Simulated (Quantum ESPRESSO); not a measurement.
**CaSe (Fm-3m): the LO frequency by hand**

How high does the longitudinal optical mode of CaSe (Fm-3m) lie, given the transverse one, the Born charge and ε∞?

Method: DFT LDA, scalar-relativistic, plane waves, GBRV ultrasoft pseudopotentials, in Quantum ESPRESSO 7.5.

The database entry behind the starting cell differs from later determinations by our own check (0.1 to 0.3 % short, probably kX units), so it need not match the best structure at ambient conditions.

**1. The relaxed structure**

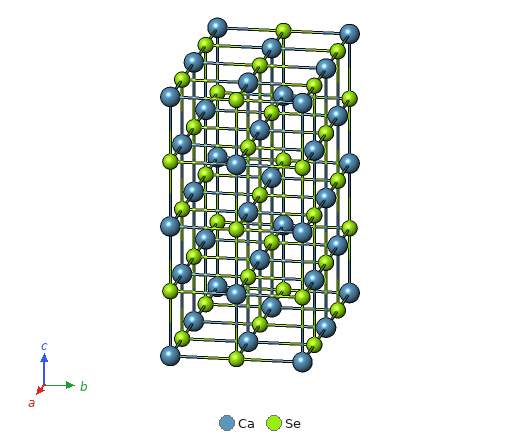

Start, viewed slightly off an axis; calcium blue, selenium green. 2×1×2 cells are drawn. This picture shows the conventional cell, with its axes. Some periodic images of atoms are drawn too.

As a file:

```cif
data_structure
_symmetry_space_group_name_H-M 'Fm-3m'
_symmetry_Int_Tables_number 225
_cell_length_a 5.7918
_cell_length_b 5.7918
_cell_length_c 5.7918
_cell_angle_alpha 90.000
_cell_angle_beta 90.000
_cell_angle_gamma 90.000
_cell_volume 194.28
loop_
_atom_site_label
_atom_site_type_symbol
_atom_site_symmetry_multiplicity
_atom_site_Wyckoff_symbol
_atom_site_fract_x
_atom_site_fract_y
_atom_site_fract_z
_atom_site_occupancy
Ca1 Ca 4 a 0.00000 0.00000 0.00000 1
Se1 Se 4 b 0.50000 0.00000 0.00000 1
```

This is the cell after its relaxation at this level of theory, not the database cell from which that began.

**2. What the response run gave**

A linear-response run on the relaxed cell, with the response to an electric field; only its zone-centre results are used. Cutoff 40 Ry, k mesh 8×8×8.

What it wrote:

```text
[banners, grids, parts of the stress and lines that vanish by symmetry left out]
Program PHONON v.7.5
     Reading xml data from directory:

[...]
Exchange-correlation= PZ
                           (   1   1   0   0   0   0   0)
[...]
kinetic-energy cut-off    =      40.0000  Ry
     charge density cut-off    =     240.0000  Ry
     convergence threshold     =      1.0E-18
[...]
Exchange-correlation= PZ
                           (   1   1   0   0   0   0   0)
[...]
q = (   0.0000000   0.0000000   0.0000000 )
     49 Sym.Ops. (with q -> -q+G )
     G cutoff =  364.1166  (  20539 G-vectors)     FFT grid: ( 40, 40, 40)
     G cutoff =  242.7444  (  11191 G-vectors)  smooth grid: ( 32, 32, 32)
     number of k points=    29
[...]
Mode symmetry, O_h (m-3m)  point group:
[...]
Dielectric constant
[...]
End of electric fields calculation
          Dielectric constant in cartesian axis
          (       6.079435399       0.000000000       0.000000000 )
          (       0.000000000       6.079435399       0.000000000 )
          (       0.000000000       0.000000000       6.079435399 )
          Effective charges (d Force / dE) in cartesian axis without acoustic sum rule applied (asr)
           atom    1  Ca    Mean Z*:        2.35379
      Ex  (        2.35379       -0.00000       -0.00000 )
      Ey  (       -0.00000        2.35379       -0.00000 )
      Ez  (       -0.00000       -0.00000        2.35379 )
           atom    2  Se    Mean Z*:       -2.36174
      Ex  (       -2.36174       -0.00000       -0.00000 )
      Ey  (       -0.00000       -2.36174       -0.00000 )
      Ez  (       -0.00000       -0.00000       -2.36174 )
          Effective charges Sum: Mean:       -0.00795
[...]
Effective charges (d Force / dE) in cartesian axis with asr applied:
           atom    1  Ca    Mean Z*:        2.35777
[...]
atom    2  Se    Mean Z*:       -2.35777
[...]
Representation #   1 modes #   1   2   3
[...]
End of self-consistent calculation
     Convergence has been achieved
     Representation #   2 modes #   4   5   6
[...]
End of self-consistent calculation
     Convergence has been achieved
[...]
Dielectric constant in cartesian axis
          (       6.079435399       0.000000000       0.000000000 )
          (       0.000000000       6.079435399       0.000000000 )
          (       0.000000000       0.000000000       6.079435399 )
          Effective charges (d Force / dE) in cartesian axis without acoustic sum rule applied (asr)
           atom    1  Ca    Mean Z*:        2.35379
      Ex  (        2.35379       -0.00000       -0.00000 )
      Ey  (       -0.00000        2.35379       -0.00000 )
      Ez  (       -0.00000       -0.00000        2.35379 )
           atom    2  Se    Mean Z*:       -2.36174
      Ex  (       -2.36174       -0.00000       -0.00000 )
      Ey  (       -0.00000       -2.36174       -0.00000 )
      Ez  (       -0.00000       -0.00000       -2.36174 )
          Effective charges Sum: Mean:       -0.00795
[...]
Effective charges (d Force / dE) in cartesian axis with asr applied:
           atom    1  Ca    Mean Z*:        2.35777
[...]
atom    2  Se    Mean Z*:       -2.35777
[...]
q = (    0.000000000   0.000000000   0.000000000 )
[...]
freq (    1) =      -0.249234 [THz] =      -8.313559 [cm-1]
     freq (    2) =      -0.249234 [THz] =      -8.313559 [cm-1]
     freq (    3) =      -0.249234 [THz] =      -8.313559 [cm-1]
     freq (    4) =       5.742538 [THz] =     191.550462 [cm-1]
     freq (    5) =       5.742538 [THz] =     191.550462 [cm-1]
     freq (    6) =       5.742538 [THz] =     191.550462 [cm-1]
[...]
Mode symmetry, O_h (m-3m)  point group:
     freq (   1-   3) =         -8.3  [cm-1]   --> T_1u G_15  G_4- I
     freq (   4-   6) =        191.6  [cm-1]   --> T_1u G_15  G_4- I

   JOB DONE.
```

```csv
quantity,value
cell volume Ω (Å³),48.570
mass of Ca (u),40.078
mass of Se (u),78.971
"Born charge of Ca, raw (e)",2.354
"Born charge of Se, raw (e)",-2.362
ε∞,6.079
ω(TO) after the sum rule (cm⁻¹),191.8
```

**3. The calculation**

The charges must sum to zero over the cell; taking off their mean, -0.004 e, leaves Z* = 2.358 e on Ca. In the polar mode Ca moves against Se, so the reduced mass is μ = 40.08 × 78.97 / 119.05 = 26.586 u.

A longitudinal wave builds up a field that adds to the restoring force: ω(LO)² = ω(TO)² + 4π Z*² / (μ Ω ε∞), in Hartree atomic units. With μ = 48463 electron masses and Ω = 327.77 bohr³ the second term is 7.2338e-07 Ha², or 34845 cm⁻² (1 Ha = 219474.6 cm⁻¹).

So ω(LO) = √(36780 + 34845) = 267.6 cm⁻¹, and by the Lyddane-Sachs-Teller relation ε₀ = ε∞ (ω(LO)/ω(TO))² = 11.84.

**4. Check against the program**

The analysis program adds the same non-analytic term to the full matrix, here for q along (1 0 0).

What it wrote:

```text
[banner, memory and clock lines left out]
Program DYNMAT v.7.5

     Reading Dynamical Matrix from file g.dyn
     ...Force constants read
     ...epsilon and Z* read

     Polarizability (A^3 units)
     multiply by 0.371313 for Clausius-Mossotti correction
        19.632581    0.000000    0.000000
         0.000000   19.632581    0.000000
         0.000000    0.000000   19.632581

     IR activities are in (D/A)^2/amu units

# mode   [cm-1]    [THz]      IR
    1     -0.00   -0.0000    0.0000
    2      0.00    0.0000    0.0000
    3      0.00    0.0000    0.0000
    4    191.78    5.7495    4.8242
    5    191.78    5.7495    4.8242
    6    267.63    8.0233    4.8242
```

ε₀ comes from the program's run without a direction of q.

```csv
quantity,by hand,program
ω(LO) (cm⁻¹),267.6,267.6
ε₀,11.84,11.84
```

**5. Outcome**

| Property | Result |
| --- | --- |
| TO mode | 191.8 cm⁻¹ |
| LO mode | 267.6 cm⁻¹ |
| static dielectric constant | 11.84 |

What this shows: The LO mode of CaSe (Fm-3m) lies at 268 cm⁻¹, 76 cm⁻¹ above the TO mode; the formula meets the program within 0.1 cm⁻¹, as it must for a cubic crystal with one polar mode. ω(LO)² − ω(TO)² goes with Z*²/ε∞: an error of 5 % in ε∞ would move the LO mode by 3.1 cm⁻¹, and semilocal functionals tend to overestimate ε∞. These are harmonic values at zero temperature, at the volume of this functional, for the structure held cubic; stability elsewhere in the zone is no part of this calculation.

Measured cost of this study's runs, whether or not they are used above (LDA, CaSe, 2 atoms, k-mesh 8×8×8, cutoff 40 Ry), on shared hosts:

| program | run | hardware | runs | wall time |
| --- | --- | --- | --- | --- |
| Quantum ESPRESSO's pw.x | SCF | 4 MPI ranks of AMD EPYC (Zen 3) | 1 | 11 s |
| Quantum ESPRESSO's ph.x | phonons by linear response | 4 MPI ranks of AMD EPYC (Zen 3) | 1 | 2.1 min |
| Quantum ESPRESSO's dynmat.x | zone-centre modes, IR and Raman | 1 thread of AMD EPYC (Zen 3) | 2 | 0.82 s each |

Each time is that of one step. Some steps read the files of earlier runs, which need not all be listed here.

[Host names and launcher messages were left out of these logs when they were recorded.]

[Logs are printed without paths, hosts, clocks, repeated set-up lines and the standing remarks that a program may print on its own settings, such as how far it seeks lower states.]

[Hosts, paths, dates, database ids (printed as entryN), source tags and the programs' standing remarks are cut or masked in the printed files.]
